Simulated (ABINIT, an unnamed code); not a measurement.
# CsPbF3 (Pm-3m): G0W0 with ABINIT, start to end, part 2 of 3

Wanted: ground state, empty states, screening and self-energy for CsPbF3 (Pm-3m).

ABINIT 10.8.3; PBEsol and many-body steps on it, plane waves. Known limits of the many-body steps: not at the basis limit; exchange with frozen shells missing; no spin-orbit coupling; coarse k mesh.

So far. Step 2 (Ground state): The gap is direct, at (0.500, 0.500, 0.500).

## Step 3: Bands along the symmetry lines

Level of this step: DFT, PBEsol, plane waves, norm-conserving pseudopotentials (ABINIT).

The cheap functional maps the bands first; the places of the edges decide which points the dearer methods must see.

Contents of run.abi:

```
acell 3*1.0 Angstrom
rprim 
  4.774800000000 0.000000000000 0.000000000000
  0.000000000000 4.774800000000 0.000000000000
  0.000000000000 0.000000000000 4.774800000000
ntypat 3
znucl 55 82 9
natom 5
typat 1 2 3 3 3
xred 
  0.500000000000 0.500000000000 0.500000000000
  0.000000000000 0.000000000000 0.000000000000
  0.500000000000 0.000000000000 0.000000000000
  0.000000000000 0.500000000000 0.000000000000
  0.000000000000 0.000000000000 0.500000000000
pp_dirpath "pseudos"
pseudos "Cs.upf, Pb.upf, F.upf"
ecut 36
iscf -2
irdden 1
kptopt 0
nkpt 50
kpt 
  0.00000000 0.00000000 0.00000000
  0.00000000 0.06250000 0.00000000
  0.00000000 0.12500000 0.00000000
  0.00000000 0.18750000 0.00000000
  0.00000000 0.25000000 0.00000000
  0.00000000 0.31250000 0.00000000
  0.00000000 0.37500000 0.00000000
  0.00000000 0.43750000 0.00000000
  0.00000000 0.50000000 0.00000000
  0.06250000 0.50000000 0.00000000
  0.12500000 0.50000000 0.00000000
  0.18750000 0.50000000 0.00000000
  0.25000000 0.50000000 0.00000000
  0.31250000 0.50000000 0.00000000
  0.37500000 0.50000000 0.00000000
  0.43750000 0.50000000 0.00000000
  0.50000000 0.50000000 0.00000000
  0.43750000 0.43750000 0.00000000
  0.37500000 0.37500000 0.00000000
  0.31250000 0.31250000 0.00000000
  0.25000000 0.25000000 0.00000000
  0.18750000 0.18750000 0.00000000
  0.12500000 0.12500000 0.00000000
  0.06250000 0.06250000 0.00000000
  0.00000000 0.00000000 0.00000000
  0.06250000 0.06250000 0.06250000
  0.12500000 0.12500000 0.12500000
  0.18750000 0.18750000 0.18750000
  0.25000000 0.25000000 0.25000000
  0.31250000 0.31250000 0.31250000
  0.37500000 0.37500000 0.37500000
  0.43750000 0.43750000 0.43750000
  0.50000000 0.50000000 0.50000000
  0.43750000 0.50000000 0.43750000
  0.37500000 0.50000000 0.37500000
  0.31250000 0.50000000 0.31250000
  0.25000000 0.50000000 0.25000000
  0.18750000 0.50000000 0.18750000
  0.12500000 0.50000000 0.12500000
  0.06250000 0.50000000 0.06250000
  0.00000000 0.50000000 0.00000000
  0.50000000 0.50000000 0.50000000
  0.50000000 0.50000000 0.43750000
  0.50000000 0.50000000 0.37500000
  0.50000000 0.50000000 0.31250000
  0.50000000 0.50000000 0.25000000
  0.50000000 0.50000000 0.18750000
  0.50000000 0.50000000 0.12500000
  0.50000000 0.50000000 0.06250000
  0.50000000 0.50000000 0.00000000
istwfk *1
nband 29
nbdbuf 2
tolwfr 1e-08
nstep 40
prtwf 0
prtvol 0
indata_prefix "in"
outdata_prefix "out"
tmpdata_prefix "tmp"
```

Run with:

```
$ OMP_NUM_THREADS=1 mpirun -n 4 abinit run.abi > log
```

Numbers of over 12 decimals in the logs are rounded to 6 here.

The log of the run:

```text
.Version 10.8.3 of ABINIT. v10.8.2 released Aug 2026.

 Symmetries : space group Pm -3 m (#221); Bravais cP (primitive cubic)
[... echo of the input left out ...]
== DATASET  1 ==================================================================
-   mpi_nproc: 4, omp_nthreads: 1 (-1 if OMP is not activated)

--- !DatasetInfo
iteration_state: {dtset: 1, }
dimensions: {natom: 5, nkpt: 50, mband: 29, nsppol: 1, nspinor: 1, nspden: 1, mpw: 7624, }
cutoff_energies: {ecut:  36.0, pawecutdg:  -1.0, }
electrons: {nelect:   4.40000000E+01, charge:   0.00000000E+00, occopt:   1.00000000E+00, tsmear:   1.00000000E-02, }

 Real(R)+Recip(G) space primitive vectors, cartesian coordinates (Bohr,Bohr^-1):
 R(1)=  9.0230643  0.0000000  0.0000000  G(1)=  0.1108271  0.0000000  0.0000000
 R(2)=  0.0000000  9.0230643  0.0000000  G(2)=  0.0000000  0.1108271  0.0000000
 R(3)=  0.0000000  0.0000000  9.0230643  G(3)=  0.0000000  0.0000000  0.1108271
 Unit cell volume ucvol=  7.3461900E+02 bohr^3
 Angles (23,13,12)=  9.00000000E+01  9.00000000E+01  9.00000000E+01 degrees

 getcut: wavevector=  0.0000  0.0000  0.0000  ngfft=  50  50  50
         ecut(hartree)=     36.000   => boxcut(ratio)=   2.05163

--- Pseudopotential description ------------------------------------------------
- Cs Generated using ONCVPSP code by D. R. Hamann
- 55.00000   9.00000  180301                  znucl, zion, pspdat
12 -116133 3 -1 2384                          pspcod,pspxc,lmax,lloc,mmax
     nproj     2     2     2     2
  pspatm : epsatm=   22.12462466
         --- l  ekb(1:nproj) -->
             0    6.214110    0.767882
             1    6.311966    0.793598
             2    3.769790    0.913105
[...]
pspatm: atomic psp has been read  and splines computed

- Pb Generated using ONCVPSP code by D. R. Hamann
- 82.00000  14.00000  180301                  znucl, zion, pspdat
12 -116133 2 -1 1678                          pspcod,pspxc,lmax,lloc,mmax
     nproj     2     2     2     0
  pspatm : epsatm=   44.32674817
         --- l  ekb(1:nproj) -->
[...]
pspatm: atomic psp has been read  and splines computed

- F Generated using ONCVPSP code by D. R. Hamann
-  9.00000   7.00000  180301                  znucl, zion, pspdat
12 -116133 2 -1 832                           pspcod,pspxc,lmax,lloc,mmax
     nproj     2     2     1     0
  pspatm : epsatm=    4.89824381
         --- l  ekb(1:nproj) -->
[...]
2   -2.394754
 pspatm: atomic psp has been read  and splines computed

--------------------------------------------------------------------------------

================================================================================
 prteigrs : about to open file out_EIG
 Non-SCF case, kpt    1 (  0.00000  0.00000  0.00000), residuals and eigenvalues=
  6.70E-09  3.46E-09  9.40E-09  8.37E-09  4.74E-09  4.89E-09  9.96E-09  3.94E-09
[...]
Non-SCF case, kpt   50 (  0.50000  0.50000  0.00000), residuals and eigenvalues=
[...]
-1.7744E-01 -8.7229E-02 -5.0067E-02 -3.4465E-02 -3.4465E-02 -3.1003E-02
 -3.1003E-02 -3.0122E-02 -1.9644E-02  7.6224E-02  2.4538E-01  2.4538E-01
[...]
--- !ResultsGS
iteration_state: {dtset: 1, }
comment   : Summary of ground state results
lattice_vectors:
- [  9.0230643,   0.0000000,   0.0000000, ]
- [  0.0000000,   9.0230643,   0.0000000, ]
- [  0.0000000,   0.0000000,   9.0230643, ]
lattice_lengths: [   9.02306,    9.02306,    9.02306, ]
lattice_angles: [ 90.000,  90.000,  90.000, ] # degrees, (23, 13, 12)
lattice_volume:   7.3461900E+02
convergence: {deltae:  0.000E+00, res2:  0.000E+00, residm:  1.000E-08, diffor:  0.000E+00, }
etotal    :  -1.67514323E+02
entropy   :   0.00000000E+00
fermie    :   1.12022587E-01
cartesian_stress_tensor: null
pressure_GPa: null
xred      :
- [  5.0000E-01,   5.0000E-01,   5.0000E-01, Cs]
- [  0.0000E+00,   0.0000E+00,   0.0000E+00, Pb]
- [  5.0000E-01,   0.0000E+00,   0.0000E+00,  F]
- [  0.0000E+00,   5.0000E-01,   0.0000E+00,  F]
- [  0.0000E+00,   0.0000E+00,   5.0000E-01,  F]
cartesian_forces: null
force_length_stats: {min: null, max: null, mean: null, }

 Integrated electronic density in atomic spheres:
 ------------------------------------------------
 Atom  Sphere_radius  Integrated_density
[...]
================================================================================

 ----iterations are completed or convergence reached----

 Mean square residual over all n,k,spin=   67.260E-10; max=  99.996E-10
 reduced coordinates (array xred) for    5 atoms
[...]
0.000000000000      0.500000000000      0.000000000000
       0.000000000000      0.000000000000      0.500000000000

 cartesian coordinates (angstrom) at end:
    1      2.387400     2.387400     2.387400
    2      0.000000     0.000000     0.000000
    3      2.387400     0.000000     0.000000
    4      0.000000     2.387400     0.000000
    5      0.000000     0.000000     2.387400
 length scales=  1.889726125908  1.889726125908  1.889726125908 bohr
              =  1.000000000000  1.000000000000  1.000000000000 angstroms
 prteigrs : about to open file out_EIG
 Eigenvalues (hartree) for nkpt=  50  k points:
 kpt#   1, nband= 29, wtk=  1.00000, kpt=  0.0000  0.0000  0.0000 (reduced coord)
[...]
kpt#   2, nband= 29, wtk=  1.00000, kpt=  0.0000  0.0625  0.0000 (reduced coord)
[...]
kpt#   3, nband= 29, wtk=  1.00000, kpt=  0.0000  0.1250  0.0000 (reduced coord)
[...]
kpt#  49, nband= 29, wtk=  1.00000, kpt=  0.5000  0.5000  0.0625 (reduced coord)
[...]
0.30555    0.31515    0.34064    0.35957    0.35957
 kpt#  50, nband= 29, wtk=  1.00000, kpt=  0.5000  0.5000  0.0000 (reduced coord)
[...]
-0.47005   -0.20186   -0.18940   -0.18940   -0.17744   -0.08723   -0.05007   -0.03446
  -0.03446   -0.03100   -0.03100   -0.03012   -0.01964    0.07622    0.24538    0.24538
   0.31330    0.31809    0.32881    0.35748    0.35748

== END DATASET(S) ==============================================================
================================================================================

 -outvars: echo values of variables after computation  --------
            nband          29
             nkpt          50
          spgroup         221
 [... the other variables as echoed above ...]

 Calculation completed.
```

Numbers from this step:

| Property | Result |
| --- | --- |
| gap | 2.530 eV |
| k of the valence top | 0.5, 0.5, 0.5 |
| k of the conduction bottom | 0.5, 0.5, 0.5 |
| least direct gap | 2.530 eV |

The gap is 2.530 eV, as in the run before at this level.

The electronic bands at the labelled points (eV, zero at the top of the highest filled band):

| point | band 19 | band 20 | band 21 | band 22 | band 23 | band 24 | band 25 | band 26 |
| --- | --- | --- | --- | --- | --- | --- | --- | --- |
| Γ | -3.88 | -3.74 | -3.74 | -3.74 | 4.36 | 4.49 | 4.49 | 6.29 |
| X | -3.92 | -3.83 | -3.83 | -2.10 | 3.01 | 5.17 | 5.24 | 5.24 |
| M | -3.89 | -3.87 | -3.58 | -0.97 | 3.63 | 3.63 | 5.48 | 5.61 |
| Γ | -3.88 | -3.74 | -3.74 | -3.74 | 4.36 | 4.49 | 4.49 | 6.29 |
| R | -3.58 | -3.58 | -3.58 | 0.00 | 2.53 | 2.53 | 2.53 | 8.08 |
| X | -3.92 | -3.83 | -3.83 | -2.10 | 3.01 | 5.17 | 5.24 | 5.24 |
| jump to R | -3.58 | -3.58 | -3.58 | 0.00 | 2.53 | 2.53 | 2.53 | 8.08 |
| M | -3.89 | -3.87 | -3.58 | -0.97 | 3.63 | 3.63 | 5.48 | 5.61 |

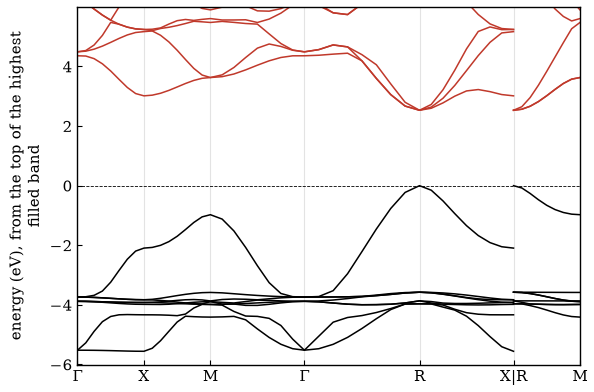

Electronic bands along the path; lines of filled and empty bands in two colours.

## Step 4: Empty states on the mesh, 2×2×2 mesh, 216 bands

The sums over transitions need many empty states on a uniform mesh; this step solves for them.

Contents of run.abi:

```
acell 3*1.0 Angstrom
rprim 
  4.774800000000 0.000000000000 0.000000000000
  0.000000000000 4.774800000000 0.000000000000
  0.000000000000 0.000000000000 4.774800000000
ntypat 3
znucl 55 82 9
natom 5
typat 1 2 3 3 3
xred 
  0.500000000000 0.500000000000 0.500000000000
  0.000000000000 0.000000000000 0.000000000000
  0.500000000000 0.000000000000 0.000000000000
  0.000000000000 0.500000000000 0.000000000000
  0.000000000000 0.000000000000 0.500000000000
pp_dirpath "pseudos"
pseudos "Cs.upf, Pb.upf, F.upf"
ecut 36
ngkpt 2 2 2
nshiftk 1
shiftk 0 0 0
kptopt 1
chksymbreak 0
iscf -2
irdden 1
istwfk *1
nband 216
nbdbuf 18
tolwfr 1e-09
nstep 60
prtvol 0
indata_prefix "in"
outdata_prefix "out"
tmpdata_prefix "tmp"
```

The log of the run:

```text
.Version 10.8.3 of ABINIT. v10.8.2 released Aug 2026.

 Symmetries : space group Pm -3 m (#221); Bravais cP (primitive cubic)
[... echo of the input left out ...]
== DATASET  1 ==================================================================
-   mpi_nproc: 4, omp_nthreads: 1 (-1 if OMP is not activated)

--- !DatasetInfo
iteration_state: {dtset: 1, }
dimensions: {natom: 5, nkpt: 4, mband: 216, nsppol: 1, nspinor: 1, nspden: 1, mpw: 7624, }
cutoff_energies: {ecut:  36.0, pawecutdg:  -1.0, }
electrons: {nelect:   4.40000000E+01, charge:   0.00000000E+00, occopt:   1.00000000E+00, tsmear:   1.00000000E-02, }

 Real(R)+Recip(G) space primitive vectors, cartesian coordinates (Bohr,Bohr^-1):
 R(1)=  9.0230643  0.0000000  0.0000000  G(1)=  0.1108271  0.0000000  0.0000000
 R(2)=  0.0000000  9.0230643  0.0000000  G(2)=  0.0000000  0.1108271  0.0000000
 R(3)=  0.0000000  0.0000000  9.0230643  G(3)=  0.0000000  0.0000000  0.1108271
 Unit cell volume ucvol=  7.3461900E+02 bohr^3
 Angles (23,13,12)=  9.00000000E+01  9.00000000E+01  9.00000000E+01 degrees

 getcut: wavevector=  0.0000  0.0000  0.0000  ngfft=  50  50  50
         ecut(hartree)=     36.000   => boxcut(ratio)=   2.05163

--- Pseudopotential description ------------------------------------------------
- Cs Generated using ONCVPSP code by D. R. Hamann
- 55.00000   9.00000  180301                  znucl, zion, pspdat
12 -116133 3 -1 2384                          pspcod,pspxc,lmax,lloc,mmax
     nproj     2     2     2     2
  pspatm : epsatm=   22.12462466
         --- l  ekb(1:nproj) -->
             0    6.214110    0.767882
             1    6.311966    0.793598
             2    3.769790    0.913105
[...]
pspatm: atomic psp has been read  and splines computed

- Pb Generated using ONCVPSP code by D. R. Hamann
- 82.00000  14.00000  180301                  znucl, zion, pspdat
12 -116133 2 -1 1678                          pspcod,pspxc,lmax,lloc,mmax
     nproj     2     2     2     0
  pspatm : epsatm=   44.32674817
         --- l  ekb(1:nproj) -->
[...]
pspatm: atomic psp has been read  and splines computed

- F Generated using ONCVPSP code by D. R. Hamann
-  9.00000   7.00000  180301                  znucl, zion, pspdat
12 -116133 2 -1 832                           pspcod,pspxc,lmax,lloc,mmax
     nproj     2     2     1     0
  pspatm : epsatm=    4.89824381
         --- l  ekb(1:nproj) -->
[...]
2   -2.394754
 pspatm: atomic psp has been read  and splines computed

--------------------------------------------------------------------------------

================================================================================
 prteigrs : about to open file out_EIG
 Non-SCF case, kpt    1 (  0.00000  0.00000  0.00000), residuals and eigenvalues=
  1.96E-10  1.51E-10  5.33E-10  8.37E-11  1.63E-10  3.71E-10  7.23E-10  2.34E-10
  2.39E-10  5.67E-11  1.48E-10  9.03E-10  8.11E-10  8.33E-11  4.56E-10  7.55E-10
  4.03E-10  4.97E-10  6.96E-10  2.12E-10  6.34E-10  8.77E-10  3.80E-10  4.85E-10
[...]
-7.2134E-01 -7.1385E-01 -7.1385E-01 -6.6591E-01 -4.7475E-01 -4.7475E-01
 -4.7475E-01 -4.6440E-01 -4.6440E-01 -1.8438E-01 -1.8438E-01 -1.8438E-01
 -1.0826E-01 -9.0883E-02 -9.0883E-02 -9.0883E-02 -3.0576E-02 -3.0576E-02
[...]
2.8705E+00  2.8705E+00  2.8705E+00  2.8747E+00  2.8747E+00  2.8747E+00
  2.9115E+00  2.9115E+00  2.9216E+00  2.9711E+00  2.9712E+00  2.9810E+00
 prteigrs : prtvol=0 or 1, do not print more k-points.

--- !ResultsGS
iteration_state: {dtset: 1, }
comment   : Summary of ground state results
lattice_vectors:
- [  9.0230643,   0.0000000,   0.0000000, ]
- [  0.0000000,   9.0230643,   0.0000000, ]
- [  0.0000000,   0.0000000,   9.0230643, ]
lattice_lengths: [   9.02306,    9.02306,    9.02306, ]
lattice_angles: [ 90.000,  90.000,  90.000, ] # degrees, (23, 13, 12)
lattice_volume:   7.3461900E+02
convergence: {deltae:  0.000E+00, res2:  0.000E+00, residm:  9.941E-10, diffor:  0.000E+00, }
etotal    :  -1.67514323E+02
entropy   :   0.00000000E+00
fermie    :   1.12022587E-01
cartesian_stress_tensor: null
pressure_GPa: null
xred      :
- [  5.0000E-01,   5.0000E-01,   5.0000E-01, Cs]
- [  0.0000E+00,   0.0000E+00,   0.0000E+00, Pb]
- [  5.0000E-01,   0.0000E+00,   0.0000E+00,  F]
- [  0.0000E+00,   5.0000E-01,   0.0000E+00,  F]
- [  0.0000E+00,   0.0000E+00,   5.0000E-01,  F]
cartesian_forces: null
force_length_stats: {min: null, max: null, mean: null, }

 Integrated electronic density in atomic spheres:
 ------------------------------------------------
 Atom  Sphere_radius  Integrated_density
[...]
================================================================================

 ----iterations are completed or convergence reached----

 Mean square residual over all n,k,spin=   46.649E-11; max=  99.412E-11
 reduced coordinates (array xred) for    5 atoms
[...]
0.000000000000      0.500000000000      0.000000000000
       0.000000000000      0.000000000000      0.500000000000

 cartesian coordinates (angstrom) at end:
    1      2.387400     2.387400     2.387400
    2      0.000000     0.000000     0.000000
    3      2.387400     0.000000     0.000000
    4      0.000000     2.387400     0.000000
    5      0.000000     0.000000     2.387400
 length scales=  1.889726125908  1.889726125908  1.889726125908 bohr
              =  1.000000000000  1.000000000000  1.000000000000 angstroms
 prteigrs : about to open file out_EIG
 Eigenvalues (hartree) for nkpt=   4  k points:
 kpt#   1, nband=216, wtk=  0.12500, kpt=  0.0000  0.0000  0.0000 (reduced coord)
[...]
2.80023    2.84757    2.84757    2.84757    2.87053    2.87053    2.87053    2.87471
   2.87471    2.87471    2.91155    2.91155    2.92161    2.97109    2.97117    2.98101
 prteigrs : prtvol=0 or 1, do not print more k-points.

== END DATASET(S) ==============================================================
================================================================================

 -outvars: echo values of variables after computation  --------
            nband         216
             nkpt           4
          spgroup         221
 [... the other variables as echoed above ...]

 Calculation completed.
```

This step gave:

* gap: 2.530 eV
* k of the valence top: 0.5, 0.5, 0.5
* k of the conduction bottom: 0.5, 0.5, 0.5
* least direct gap: 2.530 eV
* k points computed: 4
* lowest point of the top converged band, above the valence top: 72.4351 eV

On this mesh the gap is 2.530 eV.

## Step 5: Screening, 2×2×2 mesh, 198 bands, screening to 176.9 eV

The RPA dielectric matrix is built and inverted for each q.

This step: RPA screening on PBEsol, plane waves, norm-conserving pseudopotentials.

run.abi: that of step 4 with these lines changed.

```diff
@@ -23,10 +23,11 @@
 chksymbreak 0
-iscf -2
-irdden 1
 istwfk *1
-nband 216
-nbdbuf 18
-tolwfr 1e-09
-nstep 60
-prtvol 0
+occopt 1
+irdwfk 1
+optdriver 3
+nband 198
+ecuteps 6.5
+inclvkb 2
+awtr 1
+symchi 1
 indata_prefix "in"
```

The log of the run:

```text
.Version 10.8.3 of ABINIT. v10.8.2 released Aug 2026.

 Symmetries : space group Pm -3 m (#221); Bravais cP (primitive cubic)
[... echo of the input left out ...]
== DATASET  1 ==================================================================
-   mpi_nproc: 4, omp_nthreads: 1 (-1 if OMP is not activated)

--- !DatasetInfo
iteration_state: {dtset: 1, }
dimensions: {natom: 5, nkpt: 4, mband: 198, nsppol: 1, nspinor: 1, nspden: 1, mpw: 7624, }
cutoff_energies: {ecut:  36.0, pawecutdg:  -1.0, }
electrons: {nelect:   4.40000000E+01, charge:   0.00000000E+00, occopt:   1.00000000E+00, tsmear:   1.00000000E-02, }

 SCREENING: Calculation of the susceptibility and dielectric matrices

 Based on a program developped by R.W. Godby, V. Olevano, G. Onida, and L. Reining.
 Incorporated in ABINIT by V. Olevano, G.-M. Rignanese, and M. Torrent.
.Using double precision arithmetic ; gwpc =  8

[... cell and pseudopotentials left out ...]
--------------------------------------------------------------------------------

 ==== K-mesh for the wavefunctions ====
 Number of points in the irreducible wedge :     4
[... list of points left out ...]
 Together with 48 symmetry operations and time-reversal symmetry
 yields     8 points in the full Brillouin Zone.

 ==== Q-mesh for the screening function ====
 Number of points in the irreducible wedge :     4
[... list of points left out ...]
 Together with 48 symmetry operations and time-reversal symmetry
 yields     8 points in the full Brillouin Zone.

 setmesh: FFT mesh size selected  =    36x   36x   36
          total number of points  =        46656

 vcoul_init : cutoff-mode = AUXILIARY_FUNCTION
 q-points for optical limit:   1
     1)      0.000010    0.000020    0.000030

- screening: taking advantage of time-reversal symmetry
- Maximum band index for partially occupied states nbvw = 22
- Remaining bands to be divided among processors   nbcw = 176
- Number of bands treated by each node ~44

 Number of electrons calculated from density =   44.0000; Expected =   44.0000
 average of density, n =  0.059895
 r_s =    1.5855
 omega_plasma =   23.6075 [eV]

 calculating chi0 at frequencies [eV] :
  1    0.000000E+00    0.000000E+00
  2    0.000000E+00    2.360755E+01

--------------------------------------------------------------------------------
  q-point number  1        q = ( 0.000000, 0.000000, 0.000000) [r.l.u.]
--------------------------------------------------------------------------------
[... chi0 elements left out ...]
 For q-point:  0.000010 0.000020 0.000030
  dielectric constant =   4.4405
  dielectric constant without local fields =   5.1942

  Average fulfillment of the sum rule on Im[epsilon] for q-point    1 :     75.62  [%]
[... wings left out ...]
  q-point number  2        q = ( 0.500000, 0.000000, 0.000000) [r.l.u.]
--------------------------------------------------------------------------------
[... chi0 elements left out ...]
  Average fulfillment of the sum rule on Im[epsilon] for q-point    2 :     85.23  [%]

 [... 2 further q-points ...]
```

Numbers from this step:

```
ε∞ with local fields, on this mesh, along the program's q direction : 4.441
the same without local fields                                       : 5.194
plasma frequency                                                    : 23.61 eV
plane waves in the screening matrix                                 : 587
```

Local fields lower ε∞ by 15 %. On a Γ-centred mesh this coarse the value itself is usually too large, while a short band sum pulls it down.

(Part 2 of 3 ends here.)

[Paths, hosts, dates, memory and timing lines, banners, echoed tables and standing remarks are left out of the program output.]

[Logs are printed without paths, hosts, clocks, repeated set-up lines and the standing remarks that a program may print on its own settings, such as how far it seeks lower states.]

[Runs of the session that timed out or met a known fault of the program may be left out.]

[Hosts, paths, dates, database ids (printed as entryN), source tags and the programs' standing remarks are cut or masked in the printed files.]

[G0W0 gaps are taken among the corrected bands and points alone; a level outside them can change the order at an edge.]

[Where the unnamed code stands beside ABINIT at settings called matched, ABINIT's density can come from a denser mesh and the files from another edition; pairs whose starting gaps differed by over 0.03 eV were left out, so agreement reads better than it is.]
